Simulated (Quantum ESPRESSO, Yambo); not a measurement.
# A GW chain in Yambo: TlBr (Pm-3m), part 2 of 2

Aim: the G0W0 gap of TlBr (Pm-3m) on PBE, step by step.

Quantum ESPRESSO 7.5 and Yambo 5.3.0; PBE and many-body steps on it, plane waves. Known limits of the many-body steps: not at the basis limit; no spin-orbit coupling; coarse k mesh.

So far. Step 3 (Bands along the symmetry lines): The gap is 1.864 eV, as in the run before at this level. Step 4 (Empty states on the mesh, 4×4×4 mesh, 162 bands): On this mesh the gap is 1.864 eV.

## (5) Conversion and set-up

This step: Yambo 5.3.0; conversion and set-up on PBE, plane waves, norm-conserving pseudopotentials.

The states are converted to the many-body program's format and the q mesh is built.

On the command line:

```bash
$ (cd o/x.save; p2y > p2y.log; mv SAVE ../..); yambo > setup.log
```

What it wrote:

```text
 Yambo, version 5.3.0

 [02] CORE Variables Setup
 =========================

  [02.01] Unit cells
  ==================

  Cell kind             :  CUB
  Atoms in the cell     :  Tl  Br
  number of Tl atoms    :  1
  number of Br atoms    :  1

  List of atomic masses
  Mass of Tl    :  204.3800
  Mass of Br    :  79.90400

  List of atomic coordinates    : [cc]
  Tl1       :  0.000000  0.000000  0.000000  order 1
  Br1       :  3.760555  3.760555  3.760555  order 2

  Alat factors          :  7.521110  7.521110  7.521110 [a.u.]
  Direct lattice volume :  425.4473 [a.u.]
  Direct lattice vectors:  A[ 1 ]  A[ 2 ]  A[ 3 ]
   A[ 1 ]:  1.000000  0.000000  0.000000  [iru]
   7.521110  0.000000  0.000000  [cc]
   A[ 2 ]:  0.000000  1.000000  0.000000  [iru]
   0.000000  7.521110  0.000000  [cc]
   A[ 3 ]:  0.000000  0.000000  1.000000  [iru]
   0.000000  0.000000  7.521110  [cc]

  Recip. lattice volume :  0.583034 [a.u.]
  Recip. lattice vectors:  B[ 1 ]  B[ 2 ]  B[ 3 ]
   B[ 1 ]:  1.000000  0.000000  0.000000  [iku]
   0.835407  0.000000  0.000000  [cc]
   B[ 2 ]:  0.000000  1.000000  0.000000  [iku]
   0.000000  0.835407  0.000000  [cc]
   B[ 3 ]:  0.000000  0.000000  1.000000  [iku]
   0.000000  0.000000  0.835407  [cc]

  [02.02] Symmetries
  ==================

  Inversion symmetry    : yes
  Spatial inversion     : yes
  Inversion index       :  25
  K-space Time-reversal : no
  Magnetic symmetries   : no
  Group table correct   : yes
  Symmetries units      :  [cc]

   [S  1]:  1.000000  0.000000  0.000000  0.000000  1.000000  0.000000  0.000000  0.000000  1.000000
   [S  2]: -1.000000  0.000000  0.000000  0.000000 -1.000000  0.000000  0.000000  0.000000  1.000000
   [S  3]: -1.000000  0.000000  0.000000  0.000000  1.000000  0.000000  0.000000  0.000000 -1.000000
[...]
[... 36 further rows ...]
   [S 47]:  0.000000  1.000000  0.000000  0.000000  0.000000 -1.000000  1.000000  0.000000  0.000000
   [S 48]:  0.000000 -1.000000  0.000000  0.000000  0.000000  1.000000  1.000000  0.000000  0.000000

  [02.03] Reciprocal space
  ========================

  nG shells         :   366
  nG charge         :   38089
  nG WFs            :   6015
  nC WFs            :   4782
  G-vecs. in first 36 shells:  [ Number ]
     1    7   19   27   33   57   81   93  123
    147   171   179   203   251   257   305   341   365
    389   437   461   485   515   587   619   691   739
[...]
...
  Shell energy in first 36 shells:  [ mHa ]
[...]
6979.04      7327.99      7676.95      8374.85      8723.80      9072.76      9421.71      10119.6      10468.6
    11166.5      11515.4      11864.4      12213.3      12562.3      12911.2      13260.2      13958.1      14307.0
  ...

  [02.04] K-grid lattice
  ======================

  Compatible Grid is   : 3D
  Base K vectors       :  K_min[ 1 ]  K_min[ 2 ]  K_min[ 3 ]
[...]
BZ  K-points                                      :   64

  K/Q-points units:
  rlu = crystal or reduced units; cc = cartesian coordinates; iku = interal k-units

  K [ 1]         [rlu]:  0.000000  0.000000  0.000000
         WF components:   4729
  K [ 2]         [rlu]:  0.000000  0.000000  0.250000
         WF components:   4757
  K [ 3]         [rlu]:  0.000000  0.000000 -0.500000
         WF components:   4748
[...]
K [ 8]         [rlu]:  0.250000  0.250000 -0.500000
[...]
K [ 9]         [rlu]:  0.250000 -0.500000 -0.500000
         WF components:   4736
  K [10]         [rlu]: -0.500000 -0.500000 -0.500000
         WF components:   4776

  [02.05] Energies & Occupations
  ==============================

  [X] === General ===
  [X] Electronic Temperature                        :  0.000000  0.000000 [eV K]
  [X] Bosonic    Temperature                        :  0.000000  0.000000 [eV K]
  [X] Finite Temperature mode                       : no
  [X] El. density                                   :  0.60275E+24 [cm-3]
  [X] Fermi Level                                   :  7.529347 [eV]

  [X] === Gaps and Widths ===
  [X] Conduction Band Min                           :  1.864470 [eV]
  [X] Valence Band Max                              :  0.000000 [eV]
  [X] Filled Bands                                  :  19
  [X] Empty Bands                                   :   20  162
  [X] Direct Gap                                    :  1.864470 [eV]
  [X] Direct Gap localized at k                     :  3
  [X] Indirect Gap                                  :  1.864470 [eV]
  [X] Indirect Gap between kpts                     :  3  3
  [X] Last valence band width                       :  1.916832 [eV]
  [X] 1st conduction band width                     :  5.155642 [eV]

  E @ K [ 1]:  [eV]
  -125.4588  -70.5642  -70.5642  -70.5642  -59.4697  -59.4697  -59.4697  -59.4694
  -59.46942 -13.73551 -10.10680 -10.10680  -9.93090  -9.93090  -9.93090  -4.64828
  -1.299693 -1.299693 -1.299693  7.020112  7.020112  7.230828  7.230828  7.230828
[...]
occ @ K [ 1]
[...]
E @ K [ 2]:  [eV]
[...]
occ @ K [ 2]
[...]
E @ K [ 3]:  [eV]
[...]
occ @ K [ 3]
[...]
E @ K [ 8]:  [eV]
[...]
occ @ K [ 8]
[...]
E @ K [ 9]:  [eV]
[...]
occ @ K [ 9]
[...]
E @ K [10]:  [eV]
[...]
occ @ K [10]
[...]
0.000000  0.000000  0.000000  0.000000  0.000000  0.000000  0.000000  0.000000
   0.000000  0.000000  0.000000  0.000000  0.000000  0.000000  0.000000  0.000000

 [03] Transferred momenta grid and indexing
 ==========================================

 IBZ Q-points                                      :  10
 BZ  Q-points                                      :   64

 K/Q-points units:
 rlu = crystal or reduced units; cc = cartesian coordinates; iku = interal k-units

 Q [ 1]         [rlu]:  0.000000  0.000000  0.000000
 Q [ 2]         [rlu]:  0.000000  0.000000  0.250000
 Q [ 3]         [rlu]:  0.000000  0.000000 -0.500000
[...]
Q [ 8]         [rlu]:  0.250000  0.250000 -0.500000
 Q [ 9]         [rlu]:  0.250000 -0.500000 -0.500000
 Q [10]         [rlu]: -0.500000 -0.500000 -0.500000

  [03.01] X indexes
  =================

   [03.01.01] Sigma indexes
   ========================

 [06] Game Over & Game summary
```

## (6) Screening and self-energy, 4×4×4 mesh, 162 bands, screening to 197.3 eV

G0W0 replaces the xc potential by the self-energy, built once from these orbitals. Only a window of levels is corrected, while the sums run over the empty bands that the input names.

This step: G0W0 on PBE, plane waves, norm-conserving pseudopotentials.

The input, gw1.in:

```
HF_and_locXC
gw0
dyson
ppa
em1d
rim_cut
RandQpts= 1000000
RandGvec= 1 RL
EXXRLvcs= 76 Ry
VXCRLvcs= 304 Ry
Chimod= "HARTREE"
% BndsRnXp
 1 | 162 |
%
NGsBlkXp= 14.5 Ry
% LongDrXp
 1 | 1 | 1 |
%
% GbndRnge
 1 | 162 |
%
DysSolver= "n"
ExtendOut
PPAPntXp= 27.21138 eV
% QPkrange
 1 | 10 | 17 | 25 |
%
```

On the command line:

```bash
$ OMP_NUM_THREADS=1 mpirun -n 8 yambo -F gw1.in -J gw1 -C gw1 > gw1.log
```

What it wrote:

```text
 Yambo, version 5.3.0

 [02] CORE Variables Setup
 =========================

  [... cell, symmetries and grids as in the set-up ...]

  [02.05] Energies & Occupations
  ==============================

  [X] === General ===
  [X] Electronic Temperature                        :  0.000000  0.000000 [eV K]
  [X] Bosonic    Temperature                        :  0.000000  0.000000 [eV K]
  [X] Finite Temperature mode                       : no
  [X] El. density                                   :  0.60275E+24 [cm-3]
  [X] Fermi Level                                   :  7.529347 [eV]

  [X] === Gaps and Widths ===
  [X] Conduction Band Min                           :  1.864470 [eV]
  [X] Valence Band Max                              :  0.000000 [eV]
  [X] Filled Bands                                  :  19
  [X] Empty Bands                                   :   20  162
  [X] Direct Gap                                    :  1.864470 [eV]
  [X] Direct Gap localized at k                     :  3
  [X] Indirect Gap                                  :  1.864470 [eV]
  [X] Indirect Gap between kpts                     :  3  3
  [X] Last valence band width                       :  1.916832 [eV]
  [X] 1st conduction band width                     :  5.155642 [eV]

 [03] Transferred momenta grid and indexing
 ==========================================

 IBZ Q-points                                      :  10
 BZ  Q-points                                      :   64

 K/Q-points units:
 rlu = crystal or reduced units; cc = cartesian coordinates; iku = interal k-units

 Q [ 1]         [rlu]:  0.000000  0.000000  0.000000
 Q [ 2]         [rlu]:  0.000000  0.000000  0.250000
 Q [ 3]         [rlu]:  0.000000  0.000000 -0.500000
 Q [ 4]         [rlu]:  0.000000  0.250000  0.250000
 Q [ 5]         [rlu]:  0.000000  0.250000 -0.500000
 Q [ 6]         [rlu]:  0.000000 -0.500000 -0.500000
 Q [ 7]         [rlu]:  0.250000  0.250000  0.250000
 Q [ 8]         [rlu]:  0.250000  0.250000 -0.500000
 Q [ 9]         [rlu]:  0.250000 -0.500000 -0.500000
 Q [10]         [rlu]: -0.500000 -0.500000 -0.500000

 [04] Coloumb potential Random Integration (RIM)
 ===============================================

  [04.01] RIM initialization
  ==========================

  * Diagonal components only detected *

  8 x (sBL volume)        :  0.072879 [a.u.]
  sBZ random points       :  1000000
  Points outside the sBZ  :   7992674
  RL volume               :  0.583034 [a.u.]
  Integrated volume       :  0.583568 [a.u.]

  [04.02] RIM integrals
  =====================

  Gamma point sphere radius             :  0.075768 [a.u.]
  Points outside the sphere             :   799758
  [Int_sBZ(q=0) 1/q^2]*(Vol_sBZ)^(-1/3) =:  7.677921
                                 should be <:  7.795600

  Summary of Coulomb integrals for non-metallic bands |Q|[au] RIM/Bare

  Q [1] 0.100000E-4 0.984904 * Q [2] 0.208852 1.050352
  Q [4] 0.295361 1.048056 * Q [7] 0.361742 1.034451
  Q [3] 0.417703 1.019613 * Q [5] 0.467007 1.017752
  Q [8] 0.511580 1.015471 * Q [6] 0.590722 1.012155
  Q [9] 0.626555 1.010963 * Q [10] 0.723483 1.008585

 [05] Dipoles
 ============

  [05.01] Setup: observables and procedures
  =========================================

 [06] Dynamic Dielectric Matrix (PPA)
 ====================================

 [SLK-Inversion]  Pools        :  2
 [SLK-Inversion]  BLACS grid   :  2  2

 [WR./gw1//ndb.pp]---------------------------------------------------------------
  Brillouin Zone Q/K grids (IBZ/BZ)                :   10   64   10   64
  RL vectors                                       :   6031 [WF]
  Coulomb cutoff potential                         : none
  Electronic Temperature                           :  0.000000 [K]
  Bosonic    Temperature                           :  0.000000 [K]
  PPA    diel. fun.  energies                      : Perdew, Burke & Ernzerhof(X)+Perdew, Burke & Ernzerhof(C)
  wavefunctions                                    : Perdew, Burke & Ernzerhof(X)+Perdew, Burke & Ernzerhof(C)
  Global Gauge                                     : length
  X matrix size                                    :   437
  X band range                                     :    1  162
  X e/h energy range                               : -1.000000 -1.000000 [eV]
  X Time ordering                                  : R
  X Hxc Kernel                                     : HARTREE
  X Drude frequency                                :  0.000000  0.000000
  X poles                                          :  100.0000 [o/o]
  RL vectors in the sum                            :   6031
  [r,Vnl] included                                 : yes
  Field direction                                  :  0.577350E-5  0.577350E-5  0.577350E-5
  BZ energy Double Grid                            : no
  BZ energy DbGd points                            : 0
  BZ Q point size factor                           : -1.000000
  X Optical Averaged directions                    : none

 [07] Local Exchange-Correlation + Non-Local Fock
 ================================================

 [VXC] Plane waves :   38089
 [EXS] Plane waves :   4801

 QP @ state[ 1 ] K range:   1  10
 QP @ state[ 1 ] b range:  17  25

 [xc] Functional : Perdew, Burke & Ernzerhof(X)+Perdew, Burke & Ernzerhof(C)
 [xc] LIBXC used to calculate xc functional
  PP Number of Atomic Species                      :  2
  NLCC RL compoments                               :   38089
  PP Number of Atomic Species                      :  2
  NLCC RL compoments                               :   38089

 [xc] E_xc :  -27.31938 [Ha]
      E_xc :  -54.63876 [Ry]

  Local XC kind (lXC) : Perdew, Burke & Ernzerhof(X)+Perdew, Burke & Ernzerhof(C)
  Non-Local XC kind (nlXC) : Hartree-Fock

  Corrections @ K [1] :  [eV]
 <17|nlXC|17> = -18.77199  0.20001E-16 <17|lXC|17> = -13.88547  0.18882E-15
 <18|nlXC|18> = -18.77173  0.13300E-16 <18|lXC|18> = -13.88547 -0.18882E-15
 <19|nlXC|19> = -18.77193  0.68159E-17 <19|lXC|19> = -13.88547  0.18882E-15
 <20|nlXC|20> = -4.239407  0.17996E-17 <20|lXC|20> = -8.545527 -0.34758E-16
 <21|nlXC|21> = -4.239406 -0.29808E-18 <21|lXC|21> = -8.545526 -0.47204E-16
 <22|nlXC|22> = -6.989878  0.18051E-18 <22|lXC|22> = -11.66166  0.000000
 <23|nlXC|23> = -6.990252  0.17714E-17 <23|lXC|23> = -11.66166 -0.18882E-15
 <24|nlXC|24> = -6.990018 -0.22274E-17 <24|lXC|24> = -11.66166  0.000000
 <25|nlXC|25> = -6.287545 -0.26753E-18 <25|lXC|25> = -11.58246  0.000000

  Corrections @ K [2] :  [eV]
 <17|nlXC|17> = -19.16860 -0.54000E-17 <17|lXC|17> = -14.28222  0.94408E-16
[...]
Corrections @ K [3] :  [eV]
[...]
Corrections @ K [4] :  [eV]
[...]
Corrections @ K [5] :  [eV]
[...]
[... 4 further k-points ...]
  Corrections @ K [10] :  [eV]
[...]
<21|nlXC|21> = -5.383981  0.14678E-17 <21|lXC|21> = -8.827225  0.91458E-16
 <22|nlXC|22> = -5.383892 -0.28581E-17 <22|lXC|22> = -8.827224  0.94408E-16
 <23|nlXC|23> = -6.446485 -0.27880E-18 <23|lXC|23> = -11.19059 -0.70806E-16
 <24|nlXC|24> = -6.446384  0.71213E-18 <24|lXC|24> = -11.19059 -0.47204E-16
 <25|nlXC|25> = -6.446398 -0.52881E-18 <25|lXC|25> = -11.19059 -0.11801E-16

  [07.01] Hartree-Fock occupations report
  =======================================

  [Hartree-Fock] === General ===
  [Hartree-Fock] Electronic Temperature             :  0.000000  0.000000 [eV K]
  [Hartree-Fock] Bosonic    Temperature             :  0.000000  0.000000 [eV K]
  [Hartree-Fock] Finite Temperature mode            : no
  [Hartree-Fock] El. density                        :  0.60275E+24 [cm-3]
  [Hartree-Fock] Fermi Level                        :  7.529347 [eV]

  [Hartree-Fock] === Gaps and Widths ===
  [Hartree-Fock] Conduction Band Min                :  5.091798 [eV]
  [Hartree-Fock] Valence Band Max                   : -3.314795 [eV]
  [Hartree-Fock] Filled Bands                       :  19
  [Hartree-Fock] Empty Bands                        :   20  162
  [Hartree-Fock] Direct Gap                         :  8.406593 [eV]
  [Hartree-Fock] Direct Gap localized at k          :  3
  [Hartree-Fock] Indirect Gap                       :  8.406593 [eV]
  [Hartree-Fock] Indirect Gap between kpts          :  3  3
  [Hartree-Fock] Last valence band width            :  3.627693 [eV]
  [Hartree-Fock] 1st conduction band width          :  6.234435 [eV]

 [08] Dyson equation: Newton solver
 ==================================

  [08.01] G0W0 (W PPA)
  ====================

  [  GW  ] Bands range     :    1  162
  [GW/PPA] G damping       :  0.100000 [eV]

  QP @ state[ 1 ] K range:   1  10
  QP @ state[ 1 ] b range:  17  25

   Sc/G bands                                       :    1  162
   Sc/G damping                                     :  0.100000 ev
   Sc bands terminator                              : no
   Sx RL components                                 :   4801

   QP @ state[ 1 ] K range                          :   1  10
   QP @ state[ 1 ] b range                          :  17  25
   GF energies kind                                 : Perdew, Burke & Ernzerhof(X)+Perdew, Burke & Ernzerhof(C)
   GF WF`s kind                                     : Perdew, Burke & Ernzerhof(X)+Perdew, Burke & Ernzerhof(C)
   Xs energies kind                                 : Perdew, Burke & Ernzerhof(X)+Perdew, Burke & Ernzerhof(C)
   Xs WF`s kind                                     : Perdew, Burke & Ernzerhof(X)+Perdew, Burke & Ernzerhof(C)

 [11] Game Over & Game summary
```

Numbers from this step:

| Property | Result |
| --- | --- |
| G0W0 gap on the mesh | 3.454 eV |
| starting gap on the mesh | 1.864 eV |
| k of the valence top | 0, 0, -0.5 |
| k of the conduction bottom | 0, 0, -0.5 |
| least direct G0W0 gap on the computed points | 3.454 eV |
| Z at the valence top | 0.8086 |
| Z at the conduction bottom | 0.8330 |

The gap on the mesh goes from 1.86 eV to 3.45 eV, a correction of +1.59 eV.

Limits: finite bands, cutoff and mesh; no spin-orbit coupling; coarse k mesh. v1 is the top filled band, c1 the lowest empty one. Levels before and after the correction, in eV, zero at the valence-band top of each column:

```csv
,conduction bottom,valence top
Kohn-Sham,1.86,0.00
G0W0,3.45,0.00
```

```csv
,level,energy (eV)
Kohn-Sham,(0 0 -0.5) v3-v2,-0.801
Kohn-Sham,(0 0 -0.5) v1,0.000
Kohn-Sham,(0 0 -0.5) c1,1.864
Kohn-Sham,(0 0 -0.5) c2-c3,5.773
Kohn-Sham,(0 0 -0.5) c4,8.021
G0W0,(0 0 -0.5) v3-v2,-1.141
G0W0,(0 0 -0.5) v1,0.000
G0W0,(0 0 -0.5) c1,3.454
G0W0,(0 0 -0.5) c2-c3,7.792
G0W0,(0 0 -0.5) c4,9.839
```

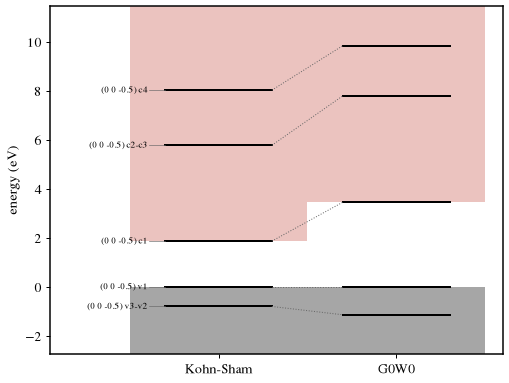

Levels before and after the correction. Shaded: valence and conduction bands.

## (7) Where the time went

Times are wall times on the hardware named with each run, good to a factor of about two.

```csv
step,time,memory (GiB)
ground state,6.9 s,0.56
bands along the symmetry lines,4.2 s,0.5
empty states on the mesh,13 s,0.64
```

## (8) Summary of results

- PBE gap: 1.86 eV, direct
- G0W0 gap on the mesh: 3.45 eV
- GW settings: 4×4×4 mesh, 162 bands, screening to 197.3 eV, Godby-Needs plasmon pole
- known limits: not at the basis limit; no spin-orbit coupling; coarse k mesh

G0W0 moves the gap on the mesh from 1.86 eV to 3.45 eV (+1.59 eV), with Z of 0.81 and 0.83 at the edges. The dearest step here is «screening and self-energy». Bands and cutoff are finite, so the gap is not at the basis limit. The miss can reach some tenths of an eV and take either sign; the mesh is an error of its own. The 4×4×4 mesh is coarse for this cell, which bears on the long-range parts of exchange and screening. Where an edge is built on 6p states of lead, bismuth or thallium, scalar-relativistic gaps usually stand too wide, by a few tenths to over one eV. The many-body steps are scalar-relativistic: spin-orbit coupling is not in them.

[Paths, hosts, dates, memory and timing lines, banners, echoed tables and standing remarks are left out of the program output.]

[Logs are printed without paths, hosts, clocks, repeated set-up lines and the standing remarks that a program may print on its own settings, such as how far it seeks lower states.]

[Runs of the session that timed out or met a known fault of the program may be left out.]

[Hosts, paths, dates, database ids (printed as entryN), source tags and the programs' standing remarks are cut or masked in the printed files.]
